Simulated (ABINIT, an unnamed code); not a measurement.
# A GW chain in ABINIT: NaMgF3 (Pm-3m), part 3 of 3

How does a plane-wave GW calculation on NaMgF3 (Pm-3m) run from the first input to the gap?

ABINIT 10.8.3.22 (patched build); LDA and many-body steps on it, plane waves. Known limits of the many-body steps: not at the basis limit; coarse k mesh.

So far. Step 4 (Empty states on the mesh, 2×2×2 mesh, 132 bands): On this mesh the gap is 5.650 eV. Step 5 (Screening, 2×2×2 mesh, 120 bands, screening to 176.9 eV): Local fields lower ε∞ by 5 %. On a Γ-centred mesh this coarse the value itself is usually too large, while a short band sum pulls it down.

### 6. Self-energy, 2×2×2 mesh, 120 bands, screening to 176.9 eV

The self-energy is evaluated for the states that the input lists, and the levels follow from it, in one-shot runs by the linearised quasiparticle equation.

This step: G0W0 on LDA, plane waves, norm-conserving pseudopotentials.

File run.abi:

```
acell 3*1.0 Angstrom
rprim 
  3.950839000000 0.000000000000 0.000000000000
  0.000000000000 3.950839000000 0.000000000000
  0.000000000000 0.000000000000 3.950839000000
ntypat 3
znucl 11 12 9
natom 5
typat 1 2 3 3 3
xred 
  0.000000000000 0.000000000000 0.000000000000
  0.500000000000 0.500000000000 0.500000000000
  0.500000000000 0.500000000000 0.000000000000
  0.500000000000 0.000000000000 0.500000000000
  0.000000000000 0.500000000000 0.500000000000
pp_dirpath "pseudos"
pseudos "Na.upf, Mg.upf, F.upf"
ecut 38
ngkpt 2 2 2
nshiftk 1
shiftk 0 0 0
kptopt 1
chksymbreak 0
istwfk *1
occopt 1
irdwfk 1
optdriver 4
nband 120
gwcalctyp 0
ecutsigx 38
symsigma 1
nkptgw 2
kptgw 
  0.5000000000 0.5000000000 0.5000000000
  0.0000000000 0.0000000000 0.0000000000
bdgw 
  18 24
  18 22
ecuteps 6.5
irdscr 1
ppmodel 1
indata_prefix "in"
outdata_prefix "out"
tmpdata_prefix "tmp"
```

Launch:

```
$ abinit run.abi > log
```

Numbers of over 12 decimals in the logs are rounded to 6 here.

What it wrote:

```text
.Version 10.8.3.22 of ABINIT. v10.8.2 released Aug 2026.

 Symmetries : space group Pm -3 m (#221); Bravais cP (primitive cubic)
[... echo of the input left out ...]
== DATASET  1 ==================================================================
-   mpi_nproc: 1, omp_nthreads: -1 (-1 if OMP is not activated)

--- !DatasetInfo
iteration_state: {dtset: 1, }
dimensions: {natom: 5, nkpt: 4, mband: 120, nsppol: 1, nspinor: 1, nspden: 1, mpw: 4700, }
cutoff_energies: {ecut:  38.0, pawecutdg:  -1.0, }
electrons: {nelect:   4.00000000E+01, charge:   0.00000000E+00, occopt:   1.00000000E+00, tsmear:   1.00000000E-02, }

 SIGMA: Calculation of the GW corrections

 Based on a program developped by R.W. Godby, V. Olevano, G. Onida, and L. Reining.
 Incorporated in ABINIT by V. Olevano, G.-M. Rignanese, and M. Torrent.
.Using double precision arithmetic ; gwpc =  8

[... cell and pseudopotentials left out ...]
--------------------------------------------------------------------------------

 ==== K-mesh for the wavefunctions ====
 Number of points in the irreducible wedge :     4
[... list of points left out ...]
 Together with 48 symmetry operations and time-reversal symmetry
 yields     8 points in the full Brillouin Zone.

 ==== Q-mesh for screening function ====
 Number of points in the irreducible wedge :     4
[... list of points left out ...]
 Together with 48 symmetry operations and time-reversal symmetry
 yields     8 points in the full Brillouin Zone.

 vcoul_init : cutoff-mode = AUXILIARY_FUNCTION
 q-points for optical limit:   1
     1)      0.000010    0.000020    0.000030
 setmesh: FFT mesh size selected  =    45x   45x   45
          total number of points  =        91125

 Number of electrons calculated from density =   40.0000; Expected =   40.0000
 average of density, n =  0.096116
 r_s =    1.3543
 omega_plasma =   29.9057 [eV]

 === KS Band Gaps ===
  >>>> For spin  1
   Minimum direct gap =   6.1069 [eV], located at k-point      :   0.0000  0.0000  0.0000
   Fundamental gap    =   5.6505 [eV], Top of valence bands at :   0.5000  0.5000  0.5000
                                       Bottom of conduction at :   0.0000  0.0000  0.0000
 SIGMA fundamental parameters:
 PLASMON POLE MODEL  1
 number of plane-waves for SigmaX                 4697
 number of plane-waves for SigmaC and W            341
 number of plane-waves for wavefunctions          4697
 number of bands                                   120
 number of independent spin polarizations            1
 number of spinorial components                      1
 number of k-points in IBZ                           4
 number of q-points in IBZ                           4
 number of symmetry operations                      48
 number of k-points in BZ                            8
 number of q-points in BZ                            8
 number of frequencies for dSigma/dE                 9
 frequency step for dSigma/dE [eV]                0.25
 number of omega for Sigma on real axis              0
 max omega for Sigma on real axis  [eV]           0.00
 zcut for avoiding poles [eV]                     0.10

 EPSILON^-1 parameters (SCR file):
 dimension of the eps^-1 matrix on file            341
 dimension of the eps^-1 matrix used               341
 number of plane-waves for wavefunctions          4697
 number of bands                                   120
 number of q-points in IBZ                           4
 number of frequencies                               2
 number of real frequencies                          1
 number of imag frequencies                          1

 matrix elements of self-energy operator (all in [eV])

 Perturbative Calculation

--- !SelfEnergy_ee
iteration_state: {dtset: 1, }
kpoint     : [   0.500,    0.500,    0.500, ]
spin       : 1
KS_gap     :    9.965
QP_gap     :   14.511
Delta_QP_KS:    4.546
data: !SigmaeeData |
     Band     E0 <VxcDFT>   SigX SigC(E0)      Z dSigC/dE  Sig(E)    E-E0       E
       18  -1.120 -22.707 -30.255   4.845   0.821  -0.218 -24.926  -2.220  -3.339
       19  -1.120 -22.707 -30.255   4.845   0.821  -0.218 -24.926  -2.220  -3.339
       20  -1.120 -22.707 -30.255   4.845   0.821  -0.218 -24.926  -2.220  -3.339
       21   8.845  -8.476  -3.052  -2.856   0.906  -0.104  -6.150   2.326  11.171
       22  11.369 -10.675  -4.721  -3.060   0.893  -0.119  -8.090   2.585  13.955
       23  11.369 -10.675  -4.721  -3.060   0.893  -0.119  -8.090   2.585  13.955
       24  11.369 -10.675  -4.721  -3.060   0.893  -0.119  -8.090   2.585  13.955

--- !SelfEnergy_ee
iteration_state: {dtset: 1, }
kpoint     : [   0.000,    0.000,    0.000, ]
spin       : 1
KS_gap     :    6.107
QP_gap     :   10.489
Delta_QP_KS:    4.382
data: !SigmaeeData |
     Band     E0 <VxcDFT>   SigX SigC(E0)      Z dSigC/dE  Sig(E)    E-E0       E
       18  -1.576 -22.397 -29.913   4.762   0.822  -0.216 -24.662  -2.265  -3.842
       19  -1.576 -22.397 -29.913   4.762   0.822  -0.216 -24.662  -2.265  -3.842
       20  -1.576 -22.397 -29.913   4.762   0.822  -0.216 -24.662  -2.265  -3.842
       21   4.530 -10.163  -5.208  -2.601   0.899  -0.112  -8.046   2.117   6.648
       22  11.776 -12.005  -5.502  -3.226   0.895  -0.117  -9.071   2.934  14.710

== END DATASET(S) ==============================================================
================================================================================

 -outvars: echo values of variables after computation  --------
           etotal      0.0000000000E+00
            nband         120
             nkpt           4
          spgroup         221
 [... the other variables as echoed above ...]

 Calculation completed.
```

Hardware: 1 MPI rank of Arm Neoverse V2, shared host.

Numbers from this step:

| Item | Value |
| --- | --- |
| G0W0 gap on the points computed | 9.987 eV |
| starting gap on the mesh | 5.650 eV |
| k of the valence top | 0.5, 0.5, 0.5 |
| k of the conduction bottom | 0, 0, 0 |
| Z at the valence top | 0.821 |
| Z at the conduction bottom | 0.899 |
| least direct G0W0 gap on the computed points | 10.49 eV |

The gap on the mesh goes from 5.65 eV to 9.99 eV, a correction of +4.34 eV.

Limits: finite bands, cutoff and mesh; coarse k mesh. v1 is the top filled band, c1 the lowest empty one. Levels before and after the correction, in eV, zero at the valence-band top of each column:

```csv
,conduction bottom,valence top
Kohn-Sham,5.65,0.00
G0W0,9.99,0.00
```

```csv
,level,energy (eV)
Kohn-Sham,(0.5 0.5 0.5) v3-v1,0.000
Kohn-Sham,(0.5 0.5 0.5) c1,9.965
Kohn-Sham,(0.5 0.5 0.5) c2-c4,12.489
Kohn-Sham,Γ v3-v1,-0.456
Kohn-Sham,Γ c1,5.650
Kohn-Sham,Γ c2,12.896
G0W0,(0.5 0.5 0.5) v3-v1,0.000
G0W0,(0.5 0.5 0.5) c1,14.510
G0W0,(0.5 0.5 0.5) c2-c4,17.294
G0W0,Γ v3-v1,-0.503
G0W0,Γ c1,9.987
G0W0,Γ c2,18.049
```

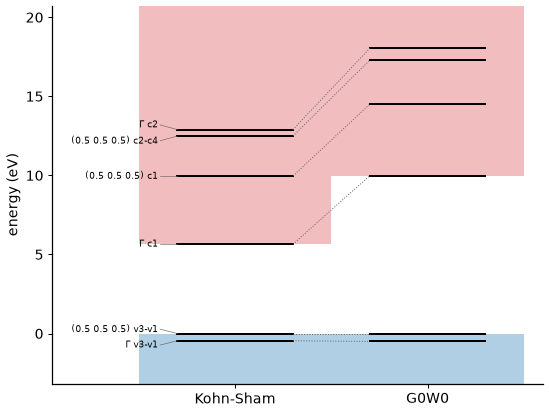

Levels before and after the correction. Shaded: valence and conduction bands.

### 8. Summary of results

```yaml
lda_gap: 5.65 eV, indirect
g0w0_gap_on_the_mesh: 9.99 eV
gw_settings: 2×2×2 mesh, 120 bands, screening to 176.9 eV, Godby-Needs plasmon pole
known_limits: not at the basis limit; coarse k mesh
```

**Reading.** G0W0 moves the gap on the mesh from 5.65 eV to 9.99 eV (+4.34 eV), with Z of 0.82 and 0.90 at the edges. Local fields lower the RPA ε∞ on this mesh from 2.07 to 1.97; a Γ-centred mesh this coarse tends to raise both, most where the direct gap is narrow, while a short band sum lowers them. Only 2 of the mesh's irreducible points were corrected, so a valley elsewhere could overtake. Bands and cutoff are finite, so the gap is not at the basis limit. The miss can reach some tenths of an eV and take either sign; the mesh is an error of its own. In the G0W0 run levels were corrected at 2 k points alone, so a gap called «on the mesh» is the least over those, and an edge elsewhere would be missed. The 2×2×2 mesh is coarse for this cell, which bears on the long-range parts of exchange and screening. This is the ideal cubic cell; many perovskites, halides above all, are cubic only on average, and local tilts or off-centring can widen the gap.

[Paths, hosts, dates, memory and timing lines, banners, echoed tables and standing remarks are left out of the program output.]

[Logs are printed without paths, hosts, clocks, repeated set-up lines and the standing remarks that a program may print on its own settings, such as how far it seeks lower states.]

[Runs of the session that timed out or met a known fault of the program may be left out.]

[Hosts, paths, dates, database ids (printed as entryN), source tags and the programs' standing remarks are cut or masked in the printed files.]

[G0W0 gaps are taken among the corrected bands and points alone; a level outside them can change the order at an edge.]

[Where the unnamed code stands beside ABINIT at settings called matched, ABINIT's density can come from a denser mesh and the files from another edition; pairs whose starting gaps differed by over 0.03 eV were left out, so agreement reads better than it is.]
